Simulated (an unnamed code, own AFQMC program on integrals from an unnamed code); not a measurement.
**CHB+ (doublet): quantum Monte Carlo beside coupled cluster, cc-pVTZ**

Aim: compute CHB+ (doublet) with auxiliary-field quantum Monte Carlo on the same integrals as coupled cluster, and set the energies side by side.

Method: cc-pVTZ, frozen cores; program: unnamed code, Gaussian basis, and an in-house AFQMC program on its integrals; all values are calculated.

To be run: PBE (unrestricted); r2SCAN (unrestricted); PBE0 (unrestricted); CCSD(T) on UHF; B3LYP (unrestricted); wB97M-V (unrestricted); B2PLYP (unrestricted); CCSD(T) on UHF; CCSD(T) on UHF; Phaseless AFQMC, CISD trial on UHF; CCSD(T) on ROHF; CCSDT(Q) on ROHF; Phaseless AFQMC, CISD trial on ROHF.

1 further run of the same task is left out (for a known fault of the program).

## Step 1: What is computed

The geometry is a PBE0/def2-TZVP stationary point (not a proven minimum) of the parent state, kept for this charge and spin.

3 atoms, charge 1, spin multiplicity 2.

Atoms are counted from 1 here; the program's logs count them from 0.

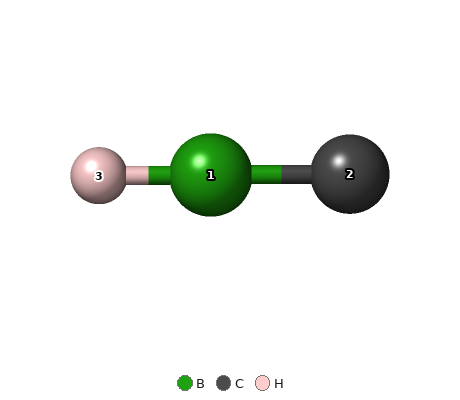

The geometry (boron green, carbon dark grey, hydrogen pink); atoms are numbered from 1 in the order of the file.

## Step 2: PBE (unrestricted)

Input file in.yaml:

```yaml
crystal:
  periodic: [false, false, false]
  atoms:
    - {symbol: B, position_ang: [0.000000, 0.000000, 0.095674]}
    - {symbol: C, position_ang: [0.000000, 0.000000, -1.368483]}
    - {symbol: H, position_ang: [0.000000, 0.000000, 1.272810]}
basis:
  gaussian: {orbitals: cc-pVTZ}
total_charge: 1
magnetization: {spin_polarized: true, initial_magnetization: 1}
hamiltonian: {xc: {name: PBE}}
output: {orbitals: {seedname: orbitals}}
```

Launch:

```console
dft run in.yaml --threads 1 --pin off --events-out ev --progress --plain --max-ram 5632MiB --backend cpu
```

Output:

```text
Functional definition: PBE
  name "PBE"
  cite "Perdew, Burke & Ernzerhof, Phys. Rev. Lett. 77, 3865 (1996) doi:10.1103/PhysRevLett.77.3865"
  parent pbe
  parameter kappa = 0.804
  parameter beta = 0.06672455060314922
  exchange = pbe_x(kappa = kappa, mu = beta*pi^2/3)
  correlation = pbe_c(beta = beta)
436 factors; their error is unknown
mean field evaluation 1: about -1707.5887 eV, gradient 2.0e1 eV
mean field evaluation 2: about -1693.7934 eV, gradient 4.3e1 eV
mean field evaluation 4: about -1704.1844 eV, gradient 2.1e1 eV
mean field evaluation 8: about -1705.1286 eV, gradient 1.8e1 eV
mean field evaluation 16: about -1710.4844 eV, gradient 1.6e-2 eV
mean field evaluation 32: about -1710.2970 eV, gradient 4.7e-2 eV
mean field evaluation 64: about -1704.9718 eV, gradient 1.8e1 eV
mean field evaluation 96: about -1709.8993 eV, gradient 8.4e0 eV
mean field evaluation 128: about -1710.1008 eV, gradient 4.3e-4 eV
mean field evaluation 160: about -1710.0682 eV, gradient 4.4e0 eV
mean field -1710.47067161 eV, -62.8586377829 hartree, gradient 5.3e-6 eV, S^2 1.621140; 18 other end points of the search recorded, 0 dependent functions left out
reference -1710.47070076 eV, -62.8586388544 hartree; 6, 5 occupied and 68, 69 virtual orbitals, 436 factors
Total energy: -1710.47070076 eV, -62.8586388544 hartree
```

Run time: 6.5 s. Hardware: 1 thread of AMD EPYC 7R13 (Zen 3), shared host; peak memory 1.7 GiB.

From the report: ⟨S²⟩ of the determinant 1.621 (pure doublet: 0.75). The determinant is far from a pure spin state, so its energy mixes those of several spin states (harmless only where they are near-degenerate, as at dissociation).

## Step 3: r2SCAN (unrestricted)

in.yaml: that of step 2 with these lines changed.

```diff
@@ -10,3 +10,2 @@
 magnetization: {spin_polarized: true, initial_magnetization: 1}
-hamiltonian: {xc: {name: PBE}}
-output: {orbitals: {seedname: orbitals}}
+hamiltonian: {xc: {name: r2SCAN}}
```

Launched as before.

Output, cut to the lines that bear on the results:

```text
Functional definition: r2SCAN
  name "r2SCAN"
  cite "Furness, Kaplan, Ning, Perdew & Sun, J. Phys. Chem. Lett. 11, 8208 (2020) doi:10.1021/acs.jpclett.0c02405"
  cite "Furness, Kaplan, Ning, Perdew & Sun, J. Phys. Chem. Lett. 11, 9248 (2020) doi:10.1021/acs.jpclett.0c03077"
  parent r2scan
[...]
436 factors; their error is unknown
[...]
mean field -1712.21473590 eV, -62.9227309634 hartree, gradient 8.1e-6 eV, S^2 1.659805; 14 other end points of the search recorded, 0 dependent functions left out
reference -1712.21474613 eV, -62.9227313393 hartree; 6, 5 occupied and 68, 69 virtual orbitals, 436 factors
Total energy: -1712.21474613 eV, -62.9227313393 hartree
```

Run time: 11 s. Hardware: 1 thread of AMD EPYC 7R13 (Zen 3), shared host; peak memory 1.7 GiB.

From the report: ⟨S²⟩ of the determinant 1.660 (pure doublet: 0.75). The determinant is far from a pure spin state, so its energy mixes those of several spin states (harmless only where they are near-degenerate, as at dissociation).

## Step 4: PBE0 (unrestricted)

in.yaml: that of step 3 with these lines changed.

```diff
@@ -10,2 +10,3 @@
 magnetization: {spin_polarized: true, initial_magnetization: 1}
-hamiltonian: {xc: {name: r2SCAN}}
+hamiltonian: {xc: {name: PBE0}}
+output: {orbitals: {seedname: orbitals}}
```

Same command.

Output, cut to the lines that bear on the results:

```text
Functional definition: PBE0
  name "PBE0"
  cite "Adamo & Barone, J. Chem. Phys. 110, 6158 (1999) doi:10.1063/1.478522"
  cite "Perdew, Burke & Ernzerhof, Phys. Rev. Lett. 77, 3865 (1996) doi:10.1103/PhysRevLett.77.3865"
  parent pbe
[...]
445 factors; their error is unknown
[...]
mean field -1710.83285654 eV, -62.8719478338 hartree, gradient 2.5e-5 eV, S^2 1.601226; 8 other end points of the search recorded, 0 dependent functions left out
reference -1710.83287829 eV, -62.8719486332 hartree; 6, 5 occupied and 68, 69 virtual orbitals, 445 factors
Total energy: -1710.83287829 eV, -62.8719486332 hartree
```

It took 3.4 s on 1 thread of AMD EPYC 7R13 (Zen 3), shared host; peak memory 1.7 GiB.

From the report: ⟨S²⟩ of the determinant 1.601 (pure doublet: 0.75). The determinant is far from a pure spin state, so its energy mixes those of several spin states (harmless only where they are near-degenerate, as at dissociation).

## Step 5: CCSD(T) on UHF

in.yaml: that of step 4 with these lines changed.

```diff
@@ -10,3 +10,2 @@
 magnetization: {spin_polarized: true, initial_magnetization: 1}
-hamiltonian: {xc: {name: PBE0}}
-output: {orbitals: {seedname: orbitals}}
+correlation: {method: ccsd_t, electrons: outside_noble_gas, hamiltonian_folder: ham}
```

Launch:

```console
dft run in.yaml --threads 1 --pin off --events-out ev --progress --plain --max-ram 16896MiB --backend cuda --devices 0, --max-vram 18GiB
```

Output, cut to the lines that bear on the results:

```text
Functional definition: HF
  name "HF"
  cite "Fock, Z. Phys. 61, 126 (1930) doi:10.1007/BF01340294"
  parent pbe
[...]
430 factors; integrals over basis functions are off by at most 1.4e-3 eV
[...]
mean field -1704.32312028 eV, -62.6327194386 hartree, gradient 1.4e-6 eV, S^2 1.598968; 18 other end points of the search recorded, 0 dependent functions left out
determinant -1704.32312028 eV, -62.6327194386 hartree, with singles and doubles -1708.89765148 eV, -62.8008303594 hartree
determinant -1704.04399635 eV, -62.6224618232 hartree, with singles and doubles -1708.81839139 eV, -62.7979176049 hartree
determinant -1703.67380368 eV, -62.6088574935 hartree, with singles and doubles -1708.78104724 eV, -62.7965452327 hartree
determinant -1702.75402491 eV, -62.5750562475 hartree, with singles and doubles -1707.74862778 eV, -62.7586045172 hartree
determinant -1700.10337134 eV, -62.4776465252 hartree, with singles and doubles -1705.63926143 eV, -62.6810867338 hartree
[...]
determinant -1704.04399635 eV, -62.6224618232 hartree, with singles and doubles -1708.80079626 eV, -62.7972709957 hartree
determinant -1703.67380368 eV, -62.6088574935 hartree, with singles and doubles -1708.72317352 eV, -62.7944184128 hartree
2 core orbitals not correlated: weight in the atoms' cores, before any rotation towards them, 1.000 or more for the frozen orbitals, at most 0.000 for the correlated occupied ones
reference -1703.67380368 eV, -62.6088574935 hartree; 4, 3 occupied and 68, 69 virtual orbitals, 430 factors
second order -3.67232170 eV of doubles, -0.00000000 eV of singles
cycle   1  -5.04936861 eV  change    1.2e-6 eV  update   7.5e-6
[...]
cycle   6  -5.04935263 eV  change    2.1e-6 eV  update   1.8e-6
perturbative correction -0.59133493 eV, -0.0217311580 hartree
WARN: in the space of 8 natural orbitals, full CI finds another state of this spin 0.873 eV below this run's state, or below the method's energy where it doesn't find this run's state
WARN: the results are in doubt because among natural orbitals full CI differs from the method by +2.514 eV
Total energy: -1709.31449124 eV, -62.8161489382 hartree
In doubt: among natural orbitals full CI differs from the method by +2.514 eV
```

Run time: 21 s. Hardware: 1 × NVIDIA H100 80GB HBM3 with 1 thread of AMD EPYC 7R13 (Zen 3), shared host; peak host memory 1.7 GiB.

From the report: ⟨S²⟩ of the determinant 1.771 (pure doublet: 0.75); correlation -5.6407 eV; T1 0.021; largest double amplitude 0.32. The determinant is far from a pure spin state, so its energy mixes those of several spin states (harmless only where they are near-degenerate, as at dissociation). The program marks this result as in doubt; its last lines say why.

This run also writes the integrals to the folder ham.

## Step 6: B3LYP (unrestricted)

in.yaml: that of step 5 with these lines changed.

```diff
@@ -10,2 +10,2 @@
 magnetization: {spin_polarized: true, initial_magnetization: 1}
-correlation: {method: ccsd_t, electrons: outside_noble_gas, hamiltonian_folder: ham}
+hamiltonian: {xc: {name: B3LYP}}
```

Launch:

```console
dft run in.yaml --threads 1 --pin off --events-out ev --progress --plain --max-ram 5632MiB --backend cpu
```

Output, cut to the lines that bear on the results:

```text
Functional definition: B3LYP
  name "B3LYP"
  cite "Stephens, Devlin, Chabalowski & Frisch, J. Phys. Chem. 98, 11623 (1994) doi:10.1021/j100096a001"
  cite "Becke, Phys. Rev. A 38, 3098 (1988) doi:10.1103/PhysRevA.38.3098"
  cite "Lee, Yang & Parr, Phys. Rev. B 37, 785 (1988) doi:10.1103/PhysRevB.37.785"
  cite "Vosko, Wilk & Nusair, Can. J. Phys. 58, 1200 (1980) doi:10.1139/p80-159"
[...]
436 factors; their error is unknown
[...]
mean field -1713.41025277 eV, -62.9666653982 hartree, gradient 1.5e-5 eV, S^2 1.563098; 7 other end points of the search recorded, 0 dependent functions left out
reference -1713.41043047 eV, -62.9666719284 hartree; 6, 5 occupied and 68, 69 virtual orbitals, 436 factors
Total energy: -1713.41043047 eV, -62.9666719284 hartree
```

It took 2.3 s on 1 thread of AMD EPYC 7R13 (Zen 3), shared host; peak memory 1.7 GiB.

From the report: ⟨S²⟩ of the determinant 1.563 (pure doublet: 0.75). The determinant is far from a pure spin state, so its energy mixes those of several spin states (harmless only where they are near-degenerate, as at dissociation).

## Step 7: wB97M-V (unrestricted)

in.yaml: that of step 6 with these lines changed.

```diff
@@ -10,2 +10,3 @@
 magnetization: {spin_polarized: true, initial_magnetization: 1}
-hamiltonian: {xc: {name: B3LYP}}
+hamiltonian: {xc: {name: wB97M-V}}
+output: {orbitals: {seedname: orbitals}}
```

Same command.

Output, cut to the lines that bear on the results:

```text
Functional definition: wB97M-V
  name "wB97M-V"
  cite "Mardirossian & Head-Gordon, J. Chem. Phys. 144, 214110 (2016) doi:10.1063/1.4952647"
  cite "Becke, J. Chem. Phys. 107, 8554 (1997) doi:10.1063/1.475007"
  cite "Vydrov & Van Voorhis, J. Chem. Phys. 133, 244103 (2010) doi:10.1063/1.3521275"
  # Of w^i u^j: cxij and so on, Table III.
[...]
  gx(w, u) = 1 - cx + cx01*u + cx10*w
  gss(w, u) = css00 + css04*u^4 + css10*w + css20*w^2 + css43*w^4*u^3
  gos(w, u) = cos00 + cos10*w + (cos20 + cos21*u)*w^2 + (cos60 + cos61*u)*w^6
[...]
      + integral(e_c_pw_mod_opposite_spin*gos(b97_w_opposite, b97_u_opposite)) + vv10(b, c)
436 factors; their error is unknown
99 factors; integrals over basis functions are off by at most 9.4e-5 eV
[...]
mean field -1712.34628797 eV, -62.9275654130 hartree, gradient 1.7e-5 eV, S^2 1.423934; 8 other end points of the search recorded, 0 dependent functions left out
reference -1712.34632110 eV, -62.9275666303 hartree; 6, 5 occupied and 68, 69 virtual orbitals, 436 factors
Total energy: -1712.34632110 eV, -62.9275666303 hartree
```

Run time: 10 s. Hardware: 1 thread of AMD EPYC 7R13 (Zen 3), shared host; peak memory 1.7 GiB.

From the report: ⟨S²⟩ of the determinant 1.424 (pure doublet: 0.75). The determinant is far from a pure spin state, so its energy mixes those of several spin states (harmless only where they are near-degenerate, as at dissociation).

## Step 8: B2PLYP (unrestricted)

in.yaml: that of step 7 with these lines changed.

```diff
@@ -10,3 +10,3 @@
 magnetization: {spin_polarized: true, initial_magnetization: 1}
-hamiltonian: {xc: {name: wB97M-V}}
-output: {orbitals: {seedname: orbitals}}
+hamiltonian: {xc: {name: B2PLYP}}
+correlation: {electrons: outside_noble_gas}
```

The command is unchanged.

Output, cut to the lines that bear on the results:

```text
Functional definition: B2PLYP
  name "B2PLYP"
  cite "Grimme, J. Chem. Phys. 124, 034108 (2006) doi:10.1063/1.2148954"
  cite "Becke, Phys. Rev. A 38, 3098 (1988) doi:10.1103/PhysRevA.38.3098"
  cite "Lee, Yang & Parr, Phys. Rev. B 37, 785 (1988) doi:10.1103/PhysRevB.37.785"
[...]
430 factors; integrals over basis functions are off by at most 1.4e-3 eV
[...]
mean field -1710.36997679 eV, -62.8549373167 hartree, gradient 2.1e-6 eV, S^2 1.562512; 8 other end points of the search recorded, 0 dependent functions left out
2 core orbitals not correlated: weight in the atoms' cores, before any rotation towards them, 1.000 or more for the frozen orbitals, at most 0.000 for the correlated occupied ones
reference -1710.37008896 eV, -62.8549414387 hartree; 4, 3 occupied and 68, 69 virtual orbitals, 430 factors
second order -4.52545517 eV of doubles, -0.00000000 eV of singles
Total energy: -1711.59196185 eV, -62.8998444394 hartree
```

Run time: 3.1 s. Hardware: 1 thread of AMD EPYC 7R13 (Zen 3), shared host; peak memory 1.7 GiB.

From the report: ⟨S²⟩ of the determinant 1.563 (pure doublet: 0.75). The determinant is far from a pure spin state, so its energy mixes those of several spin states (harmless only where they are near-degenerate, as at dissociation).

## Step 9: CCSD(T) on UHF

in.yaml: that of step 8 with these lines changed.

```diff
@@ -7,6 +7,5 @@
 basis:
-  gaussian: {orbitals: cc-pVTZ}
+  gaussian: {orbitals: def2-TZVPP}
 total_charge: 1
 magnetization: {spin_polarized: true, initial_magnetization: 1}
-hamiltonian: {xc: {name: B2PLYP}}
-correlation: {electrons: outside_noble_gas}
+correlation: {method: ccsd_t, electrons: outside_noble_gas}
```

Launch:

```console
dft run in.yaml --threads 1 --pin off --events-out ev --progress --plain --max-ram 16896MiB --backend cuda --devices 0, --max-vram 18GiB
```

Output, cut to the lines that bear on the results:

```text
Functional definition: HF
  name "HF"
  cite "Fock, Z. Phys. 61, 126 (1930) doi:10.1007/BF01340294"
  parent pbe
[...]
463 factors; integrals over basis functions are off by at most 1.2e-3 eV
[...]
mean field -1704.36681445 eV, -62.6343251698 hartree, gradient 2.3e-6 eV, S^2 1.599452; 18 other end points of the search recorded, 0 dependent functions left out
determinant -1704.36681445 eV, -62.6343251698 hartree, with singles and doubles -1708.92618435 eV, -62.8018789232 hartree
determinant -1704.09064187 eV, -62.6241760147 hartree, with singles and doubles -1708.85014160 eV, -62.7990844035 hartree
determinant -1703.72191046 eV, -62.6106253850 hartree, with singles and doubles -1708.81522422 eV, -62.7978012135 hartree
determinant -1702.79984617 eV, -62.5767401475 hartree, with singles and doubles -1707.78108084 eV, -62.7597971452 hartree
determinant -1700.14828930 eV, -62.4792972298 hartree, with singles and doubles -1705.67284681 eV, -62.6823209736 hartree
[...]
determinant -1704.09064187 eV, -62.6241760147 hartree, with singles and doubles -1708.83677843 eV, -62.7985933161 hartree
determinant -1703.72191046 eV, -62.6106253850 hartree, with singles and doubles -1708.75976546 eV, -62.7957631416 hartree
[...]
2 core orbitals not correlated: weight in the atoms' cores, before any rotation towards them, 1.000 or more for the frozen orbitals, at most 0.000 for the correlated occupied ones
reference -1703.72191046 eV, -62.6106253851 hartree; 4, 3 occupied and 70, 71 virtual orbitals, 463 factors
second order -3.65098698 eV of doubles, -0.00000000 eV of singles
cycle   1  -5.03785446 eV  change    5.5e-7 eV  update   6.7e-6
[...]
cycle   5  -5.03784684 eV  change    1.1e-6 eV  update   1.5e-6
perturbative correction -0.58922984 eV, -0.0216537973 hartree
WARN: in the space of 8 natural orbitals, full CI finds another state of this spin 0.867 eV below this run's state, or below the method's energy where it doesn't find this run's state
WARN: the results are in doubt because among natural orbitals full CI differs from the method by +2.516 eV
Total energy: -1709.34898714 eV, -62.8174166390 hartree
In doubt: among natural orbitals full CI differs from the method by +2.516 eV
```

It took 31 s on 1 × NVIDIA H100 80GB HBM3 with 1 thread of AMD EPYC 7R13 (Zen 3), shared host; peak host memory 1.7 GiB.

From the report: ⟨S²⟩ of the determinant 1.771 (pure doublet: 0.75); correlation -5.6271 eV; T1 0.021; largest double amplitude 0.32. The determinant is far from a pure spin state, so its energy mixes those of several spin states (harmless only where they are near-degenerate, as at dissociation). The program marks this result as in doubt; its last lines say why.

## Step 10: CCSD(T) on UHF

in.yaml: that of step 9 with these lines changed.

```diff
@@ -7,3 +7,3 @@
 basis:
-  gaussian: {orbitals: def2-TZVPP}
+  gaussian: {orbitals: "def2-QZVPP.json"}
 total_charge: 1
```

The command is unchanged.

Output, cut to the lines that bear on the results:

```text
Functional definition: HF
  name "HF"
  cite "Fock, Z. Phys. 61, 126 (1930) doi:10.1007/BF01340294"
  parent pbe
[...]
868 factors; integrals over basis functions are off by at most 1.2e-3 eV
[...]
mean field -1704.43725477 eV, -62.6369138038 hartree, gradient 2.4e-6 eV, S^2 1.600762; 18 other end points of the search recorded, 0 dependent functions left out
determinant -1704.43725477 eV, -62.6369138038 hartree, with singles and doubles -1709.28370725 eV, -62.8150176474 hartree
determinant -1704.16333066 eV, -62.6268472782 hartree, with singles and doubles -1709.20106398 eV, -62.8119805630 hartree
determinant -1703.79068885 eV, -62.6131529445 hartree, with singles and doubles -1709.15348073 eV, -62.8102319110 hartree
determinant -1702.86851207 eV, -62.5792635729 hartree, with singles and doubles -1708.15476381 eV, -62.7735297411 hartree
determinant -1700.21980812 eV, -62.4819254980 hartree, with singles and doubles -1706.03301848 eV, -62.6955570386 hartree
[...]
determinant -1704.16333066 eV, -62.6268472782 hartree, with singles and doubles -1709.10306193 eV, -62.8083790543 hartree
determinant -1703.79068885 eV, -62.6131529445 hartree, with singles and doubles -1709.01750853 eV, -62.8052350248 hartree
2 core orbitals not correlated: weight in the atoms' cores, before any rotation towards them, 1.000 or more for the frozen orbitals, at most 0.000 for the correlated occupied ones
reference -1703.79068885 eV, -62.6131529445 hartree; 4, 3 occupied and 138, 139 virtual orbitals, 868 factors
second order -3.93377401 eV of doubles, -0.00000000 eV of singles
cycle   1  -5.22681972 eV  change   -3.6e-8 eV  update   7.1e-6
[...]
cycle   4  -5.22681180 eV  change    2.4e-6 eV  update   3.2e-6
perturbative correction -0.59643546 eV, -0.0219185987 hartree
WARN: in the space of 8 natural orbitals, full CI finds another state of this spin 0.859 eV below this run's state, or below the method's energy where it doesn't find this run's state
WARN: the results are in doubt because among natural orbitals full CI differs from the method by +2.503 eV
Total energy: -1709.61393611 eV, -62.8271533341 hartree
In doubt: among natural orbitals full CI differs from the method by +2.503 eV
```

It took 38 s on 1 × NVIDIA H100 80GB HBM3 with 1 thread of AMD EPYC 7R13 (Zen 3), shared host; peak host memory 1.7 GiB.

From the report: ⟨S²⟩ of the determinant 1.771 (pure doublet: 0.75); correlation -5.8232 eV; T1 0.021; largest double amplitude 0.31. The determinant is far from a pure spin state, so its energy mixes those of several spin states (harmless only where they are near-degenerate, as at dissociation). The program marks this result as in doubt; its last lines say why.

(Part 1 of 2 ends here.)
